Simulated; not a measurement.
# H_i in Be₂C: formation energy and charge states

An H interstitial, placed in a void with 8 neighbours (H_i) in Be₂C (Fm3̄m), in a supercell of 81 atoms. The total energies were computed with LDA, at geometries from PBE. Formation energies are given with chemical potentials of the pure elements. The solid line is the lowest formation energy, dotted lines continue each charge state, and the slope is the charge.

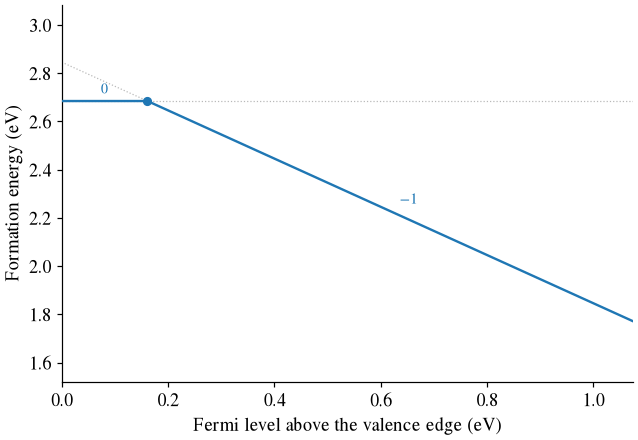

As the Fermi level rises through the gap, the lowest state goes 0 → −1. The transition level is ε(0/−1) = 0.16 eV above the valence edge. ε(0/−1) lies so close to a band edge that a cell of 81 atoms can't tell it from a shallow level.

| charge state | formation energy at the valence edge (eV) | at the conduction edge (eV) |
| --- | --- | --- |
| 0 | 2.68 | 2.68 |
| −1 | 2.85 | 1.77 |

Charge states from +1 to −1 were run. In charge state +1 carriers would sit in a band of the host, so it is left out. Only this site was run; in some charge states another one may be lower. Charged states carry corrections for the periodic images and the potential's zero, of up to 0.12 eV. LDA gives a gap of 1.08 eV, probably less than the measured one, and it can misplace deep levels by several tenths of an eV. The chemical potential of H is that of the pure element; where a compound with the host's elements holds it more firmly, the true limit is lower, which raises all these energies alike and leaves the levels alone. Whether Be₂C takes this structure at room conditions isn't tested here.

Measured cost of this study's runs, whether or not they are used above, all on 2 threads of Arm Neoverse V2, shared host:

| run | level | formula | atoms | charge | k-mesh | cutoff | wall time |
| --- | --- | --- | --- | --- | --- | --- | --- |
| SCF | LDA | Be54HC27 | 82 | -1 | 1×1×1 | 420 eV | 6.1 s |
| SCF | LDA, spin-polarised | Be54HC27 | 82 | 0 | 1×1×1 | 420 eV | 16 s |
| SCF | LDA | Be54HC27 | 82 | +1 | 1×1×1 | 420 eV | 5.9 s |
| SCF | LDA | Be2C | 81 | 0 | 1×1×1 | 420 eV | 8.2 s |
| place-levels (post-processing) | LDA | Be54HC27 | 82 | 0 | – | – | 1.4 s |

Each time is that of one step. Some steps read the files of earlier runs, which need not all be listed here.
